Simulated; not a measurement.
# C2H5GeN: single points with varied inputs, part 2 of 2

Gaussian basis; the settings change from run to run. Earlier steps stand in the parts before.

## (7) LC-wPBE/cc-pVTZ

Set apart from the defaults: relativity set to none, high accuracy.

Input file in.yaml:

```yaml
crystal:
  periodic: [false, false, false]
  atoms:
    - {symbol: C, position_ang: [-0.186793, -0.549715, -1.075063]}
    - {symbol: N, position_ang: [1.035909, -0.182485, -1.141527]}
    - {symbol: Ge, position_ang: [0.903932, 0.560555, 0.613007]}
    - {symbol: C, position_ang: [-0.885366, -0.197111, 0.218468]}
    - {symbol: H, position_ang: [-0.675603, -1.079484, -1.903385]}
    - {symbol: H, position_ang: [1.056471, 2.089143, 0.684061]}
    - {symbol: H, position_ang: [1.776040, -0.127037, 1.676749]}
    - {symbol: H, position_ang: [-1.720495, 0.497355, 0.107037]}
    - {symbol: H, position_ang: [-1.215593, -1.057721, 0.803652]}
basis:
  gaussian: {orbitals: cc-pVTZ}
hamiltonian: {xc: {name: LC-wPBE}, pseudopotentials: {relativity: none}}
accuracy: high
output: {forces: true}
```

Started as:

```
$ dft run in.yaml --threads 2 --pin off --events-out ev --progress --plain --max-ram 4352MiB
```

The program printed, cut to the lines that bear on the results:

```text
Functional definition: LC-wPBE
  name "LC-wPBE"
  cite "Vydrov & Scuseria, J. Chem. Phys. 125, 234109 (2006) doi:10.1063/1.2409292"
  cite "Heyd & Scuseria, J. Chem. Phys. 120, 7274 (2004) doi:10.1063/1.1668634"
  cite "Ernzerhof & Perdew, J. Chem. Phys. 109, 3313 (1998) doi:10.1063/1.476928"
  cite "Perdew, Burke & Ernzerhof, Phys. Rev. Lett. 77, 3865 (1996) doi:10.1103/PhysRevLett.77.3865"
  parent pbe
[...]
3532 factors; integrals over basis functions are off by at most 4.4e-9 eV
668 factors; integrals over basis functions are off by at most 2.1e-9 eV
[...]
mean field -60154.75165261 eV, -2210.6463488781 hartree, gradient 6.6e-8 eV, S^2 0.000000; 0 other end points of the search recorded, 0 dependent functions left out
[...]
reference -60154.75165261 eV, -2210.6463488782 hartree; 28, 28 occupied and 175, 175 virtual orbitals, 3532 factors
Total energy: -60154.75165261 eV, -2210.6463488782 hartree
Atom 0 at    -0.186793    -0.549715    -1.075063 Å, force     0.227933     0.013012    -0.135756 eV/Å
Atom 1 at     1.035909    -0.182485    -1.141527 Å, force    -0.324319     0.062803     0.375405 eV/Å
Atom 2 at     0.903932     0.560555     0.613007 Å, force    -0.128916    -0.147337    -0.235852 eV/Å
Atom 3 at    -0.885366    -0.197111     0.218468 Å, force     0.204027     0.146143     0.178376 eV/Å
Atom 4 at    -0.675603    -1.079484    -1.903385 Å, force     0.051402     0.050616     0.075565 eV/Å
Atom 5 at     1.056471     2.089143     0.684061 Å, force    -0.029870    -0.233886    -0.014231 eV/Å
Atom 6 at     1.776040    -0.127037     1.676749 Å, force    -0.138222     0.099628    -0.163676 eV/Å
Atom 7 at    -1.720495     0.497355     0.107037 Å, force     0.088908    -0.056767    -0.012373 eV/Å
Atom 8 at    -1.215593    -1.057721     0.803652 Å, force     0.049057     0.065789    -0.067457 eV/Å
Dipole moment:    -0.368086     0.044144     0.365395 e Å
```

Wall time 25 s (2 threads of Arm Neoverse V1, shared host); peak memory 1.2 GiB.

Largest force 0.500 eV/Å, dipole 2.50 D.

## (8) PBE-QIDH/aug-cc-pVDZ

Options: unrestricted orbitals, atoms shaken by 0.08 Å, high accuracy.

Input file in.yaml:

```yaml
crystal:
  periodic: [false, false, false]
  atoms:
    - {symbol: C, position_ang: [-0.310277, -0.451419, -0.981034]}
    - {symbol: N, position_ang: [1.075208, -0.261883, -0.976465]}
    - {symbol: Ge, position_ang: [0.937593, 0.586491, 0.600124]}
    - {symbol: C, position_ang: [-0.912681, -0.081132, 0.317640]}
    - {symbol: H, position_ang: [-0.790090, -1.097397, -1.963856]}
    - {symbol: H, position_ang: [1.027646, 2.249714, 0.733623]}
    - {symbol: H, position_ang: [1.858890, -0.245380, 1.676606]}
    - {symbol: H, position_ang: [-1.684401, 0.420961, 0.141365]}
    - {symbol: H, position_ang: [-1.213703, -1.058274, 0.984545]}
basis:
  gaussian: {orbitals: aug-cc-pVDZ}
magnetization: {spin_polarized: true, initial_magnetization: 0}
hamiltonian: {xc: {name: PBE-QIDH}}
accuracy: high
output: {forces: true}
```

Launched as before.

The program printed, cut to the lines that bear on the results:

```text
Functional definition: PBE-QIDH
  name "PBE-QIDH"
  cite "Brémond, Sancho-García, Pérez-Jiménez & Adamo, J. Chem. Phys. 141, 031101 (2014) doi:10.1063/1.4890314"
  cite "Perdew, Burke & Ernzerhof, Phys. Rev. Lett. 77, 3865 (1996) doi:10.1103/PhysRevLett.77.3865"
[...]
3005 factors; integrals over basis functions are off by at most 4.5e-9 eV
[...]
mean field -60130.73233004 eV, -2209.7636550546 hartree, gradient 8.3e-8 eV, S^2 0.000000; 2 other end points of the search recorded, 0 dependent functions left out
12 core orbitals not correlated: weight in the atoms' cores, before any rotation towards them, 1.000 or more for the frozen orbitals, at most 0.000 for the correlated occupied ones
reference -60130.73233313 eV, -2209.7636551684 hartree; 16, 16 occupied and 122, 122 virtual orbitals, 3005 factors
second order -18.40237842 eV of doubles, -0.00000000 eV of singles
[...]
Total energy: -60136.86645927 eV, -2209.9890801462 hartree
Atom 0 at    -0.310277    -0.451419    -0.981034 Å, force     4.601404    -2.655300    -3.005688 eV/Å
Atom 1 at     1.075208    -0.261883    -0.976465 Å, force    -4.492271    -1.023102    -2.739440 eV/Å
Atom 2 at     0.937593     0.586491     0.600124 Å, force     0.550784     1.705124     3.496179 eV/Å
Atom 3 at    -0.912681    -0.081132     0.317640 Å, force     5.498707    -6.683894     2.711353 eV/Å
Atom 4 at    -0.790090    -1.097397    -1.963856 Å, force     1.085621     2.072777     2.925141 eV/Å
Atom 5 at     1.027646     2.249714     0.733623 Å, force     0.137356    -1.885371    -0.235269 eV/Å
Atom 6 at     1.858890    -0.245380     1.676606 Å, force    -0.886505     1.051865    -0.724729 eV/Å
Atom 7 at    -1.684401     0.420961     0.141365 Å, force    -7.284383     5.077877    -0.727815 eV/Å
Atom 8 at    -1.213703    -1.058274     0.984545 Å, force     0.789288     2.340024    -1.699733 eV/Å
Dipole moment:    -0.417494     0.069793     0.253943 e Å
```

Wall time 99 s (2 threads of Arm Neoverse V1, shared host); peak memory 1.2 GiB.

Largest force 9.070 eV/Å, dipole 2.37 D, ⟨S²⟩ 0.000.

## (9) B2PLYP/def2-SVP

Options: charge +1, multiplicity 2, atoms shaken by 0.08 Å, a point charge of 0.50 e beside it.

Input file in.yaml:

```yaml
crystal:
  periodic: [false, false, false]
  atoms:
    - {symbol: C, position_ang: [-0.246663, -0.476325, -1.075542]}
    - {symbol: N, position_ang: [1.051069, -0.157168, -0.997140]}
    - {symbol: Ge, position_ang: [0.847151, 0.537951, 0.524463]}
    - {symbol: C, position_ang: [-0.833878, -0.386437, 0.155258]}
    - {symbol: H, position_ang: [-0.611198, -1.104722, -2.110583]}
    - {symbol: H, position_ang: [0.937885, 2.103909, 0.891825]}
    - {symbol: H, position_ang: [1.815850, -0.102585, 1.860383]}
    - {symbol: H, position_ang: [-1.669410, 0.479029, 0.176479]}
    - {symbol: H, position_ang: [-1.162148, -1.099080, 0.904003]}
basis:
  gaussian: {orbitals: def2-SVP, point_charges: [{charge: 0.50, position_ang: [5.651, -0.444, -0.808]}]}
total_charge: 1
magnetization: {spin_polarized: true, initial_magnetization: 1}
hamiltonian: {xc: {name: B2PLYP}}
output: {forces: true}
```

The command is unchanged.

The program printed, cut to the lines that bear on the results:

```text
Functional definition: B2PLYP
  name "B2PLYP"
  cite "Grimme, J. Chem. Phys. 124, 034108 (2006) doi:10.1063/1.2148954"
  cite "Becke, Phys. Rev. A 38, 3098 (1988) doi:10.1103/PhysRevA.38.3098"
  cite "Lee, Yang & Parr, Phys. Rev. B 37, 785 (1988) doi:10.1103/PhysRevB.37.785"
[...]
1010 factors; integrals over basis functions are off by at most 1.1e-3 eV
[...]
mean field -60119.54016751 eV, -2209.3523506680 hartree, gradient 2.8e-6 eV, S^2 0.771339; 4 other end points of the search recorded, 0 dependent functions left out
12 core orbitals not correlated: weight in the atoms' cores, before any rotation towards them, 1.000 or more for the frozen orbitals, at most 0.000 for the correlated occupied ones
reference -60119.54031495 eV, -2209.3523560863 hartree; 16, 15 occupied and 71, 72 virtual orbitals, 1010 factors
second order -21.49687751 eV of doubles, -0.00000000 eV of singles
[...]
Total energy: -60125.34447187 eV, -2209.5656549192 hartree
Atom 0 at    -0.246663    -0.476325    -1.075542 Å, force     1.904950    -5.497950    -8.878273 eV/Å
Atom 1 at     1.051069    -0.157168    -0.997140 Å, force    -2.815473    -2.059442    -4.584703 eV/Å
Atom 2 at     0.847151     0.537951     0.524463 Å, force     4.038861     4.819829    11.225210 eV/Å
Atom 3 at    -0.833878    -0.386437     0.155258 Å, force    -3.987747     3.674624     2.933343 eV/Å
Atom 4 at    -0.611198    -1.104722    -2.110583 Å, force     0.607922     2.131329     2.743945 eV/Å
Atom 5 at     0.937885     2.103909     0.891825 Å, force    -0.404052    -1.122200    -0.893123 eV/Å
Atom 6 at     1.815850    -0.102585     1.860383 Å, force    -1.355836     0.591709    -2.136243 eV/Å
Atom 7 at    -1.669410     0.479029     0.176479 Å, force     1.622452    -1.320904    -0.133588 eV/Å
Atom 8 at    -1.162148    -1.099080     0.904003 Å, force     0.194471    -1.186785    -0.248946 eV/Å
Dipole moment:    -0.772374    -0.169554    -0.211392 e Å
```

Run time: 21 s. Hardware: 2 threads of Arm Neoverse V1, shared host.

Largest force 12.867 eV/Å, ⟨S²⟩ 0.771.

## (10) r2SCAN/STO-3G

Options: the search for lower states set to full.

Input file in.yaml:

```yaml
crystal:
  periodic: [false, false, false]
  atoms:
    - {symbol: C, position_ang: [-0.186793, -0.549715, -1.075063]}
    - {symbol: N, position_ang: [1.035909, -0.182485, -1.141527]}
    - {symbol: Ge, position_ang: [0.903932, 0.560555, 0.613007]}
    - {symbol: C, position_ang: [-0.885366, -0.197111, 0.218468]}
    - {symbol: H, position_ang: [-0.675603, -1.079484, -1.903385]}
    - {symbol: H, position_ang: [1.056471, 2.089143, 0.684061]}
    - {symbol: H, position_ang: [1.776040, -0.127037, 1.676749]}
    - {symbol: H, position_ang: [-1.720495, 0.497355, 0.107037]}
    - {symbol: H, position_ang: [-1.215593, -1.057721, 0.803652]}
basis:
  gaussian: {orbitals: STO-3G}
hamiltonian: {xc: {name: r2SCAN}}
scf: {lower_state_search: full}
```

The command is unchanged.

The program printed, cut to the lines that bear on the results:

```text
Functional definition: r2SCAN
  name "r2SCAN"
  cite "Furness, Kaplan, Ning, Perdew & Sun, J. Phys. Chem. Lett. 11, 8208 (2020) doi:10.1021/acs.jpclett.0c02405"
  cite "Furness, Kaplan, Ning, Perdew & Sun, J. Phys. Chem. Lett. 11, 9248 (2020) doi:10.1021/acs.jpclett.0c03077"
  parent r2scan
[...]
462 factors; integrals over basis functions are off by at most 4.2e-5 eV
[...]
mean field -59465.99784199 eV, -2185.3351131921 hartree, gradient 1.4e-5 eV, S^2 0.000000; 2 other end points of the search recorded, 0 dependent functions left out
reference -59465.99784769 eV, -2185.3351134014 hartree; 28, 28 occupied and 10, 10 virtual orbitals, 462 factors
Total energy: -59465.99784769 eV, -2185.3351134014 hartree
```

Run time: 3.4 s. Hardware: 2 threads of Arm Neoverse V1, shared host.

## (11) All runs side by side

| level | charge | multiplicity | geometry | functions | energy (eV) | time |
| --- | --- | --- | --- | --- | --- | --- |
| wPBEh/6-31G* | -1 | 2 | relaxed | 90 | -60141.429 | 25 s |
| RPA/x2c-TZVPPall | 0 | 1 | relaxed | 211 | -60726.117 | 12 s |
| B97M-V/def2-TZVPP | 0 | 1 | relaxed | 211 | -60153.094 | 12 s |
| r2SCAN0/def2-TZVP | 0 | 1 | shaken, point charge | 171 | -60158.964 | 7 s |
| rPW86-PBE/aug-cc-pVTZ | 0 | 1 | relaxed, point charge | 312 | -60194.861 | 19 s |
| LC-wPBE/cc-pVTZ | 0 | 1 | relaxed | 203 | -60154.752 | 25 s |
| PBE-QIDH/aug-cc-pVDZ | 0 | 1 | shaken | 150 | -60136.866 | 99 s |
| B2PLYP/def2-SVP | 1 | 2 | shaken, point charge | 99 | -60125.344 | 21 s |
| r2SCAN/STO-3G | 0 | 1 | relaxed | 38 | -59465.998 | 3.4 s |

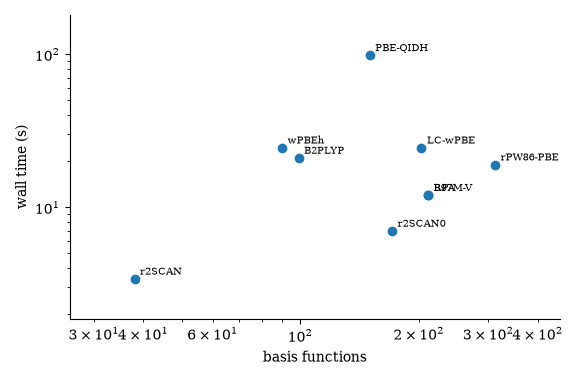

Wall time against the number of basis functions (shared host).

## (12) Summary of results

This closing draws on all 2 parts.

```
                                         quantity                       value
                                             runs                           9
                                         quickest        r2SCAN/STO-3G, 3.4 s
                                          slowest  PBE-QIDH/aug-cc-pVDZ, 99 s
spread of total energies, same state and geometry                   1260.1 eV
                  dipole, same state and geometry              2.36 to 2.50 D
```

Run time spans a factor of 29, from r2SCAN/STO-3G to PBE-QIDH/aug-cc-pVDZ. The jobs differ in tasks and options as well as level. The totals spread over 1260 eV; they can't be compared across methods or bases. Some of these runs are scalar-relativistic and others not, which shifts the totals of all-electron atoms past neon by eV; core potentials, where a basis has them, take the core out of the total altogether. At the PBE0-D4/def2-TZVP geometry and in the same state, runs without warnings or point charges leave forces up to 0.50 eV/Å (LC-wPBE/cc-pVTZ), against 9.1 eV/Å where the atoms were moved.
